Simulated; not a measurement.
# LaMnO₃: spin-wave dispersion

LaMnO₃, trigonal, space group R3̄c (No. 167); a = 5.501 Å and c = 13.276 Å. Magnons computed with PBE with a Hubbard term (U − J = 4.0 eV on Mn, a chosen value on which the result depends), from exchange couplings between the atomic moments.

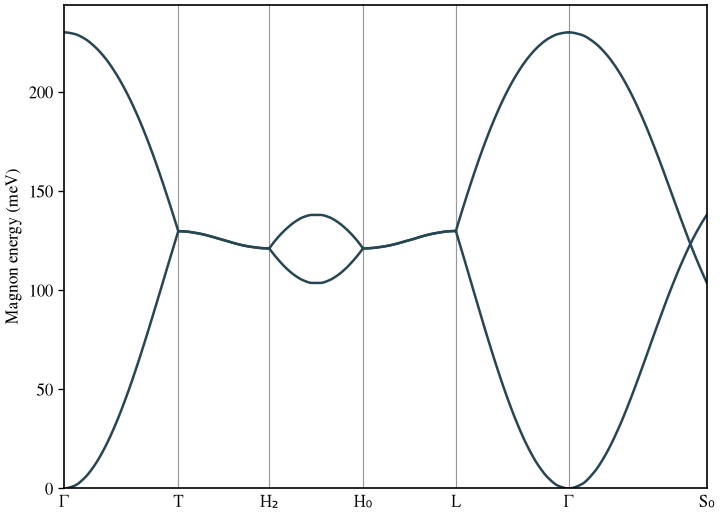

The order computed is ferromagnetic, with moments of 3.46 μB on Mn. It is the lowest of the few orders that were tried for this material, which needn't be the order found in nature. Two branches, one for each magnetic atom of the cell, reach up to 230.1 meV, at Γ. From Γ towards T the lowest branch starts as the square of the wavevector, as it should in a ferromagnet; the stiffness in that direction is about 330 meV Å². Spin–orbit coupling, which would open a small gap at Γ, and the damping by electron–hole excitations are left out. In a metal that damping can wash out the upper part of the spectrum.

Run time: 18 min on 4 threads of Arm Neoverse V1, shared host (SCF, exchange couplings and bands, from a saved state, PBE+U, spin-polarised, LaMnO3, 10 atoms, k-mesh 8×8×8, cutoff 420 eV). The earlier runs whose files it reads are not counted.
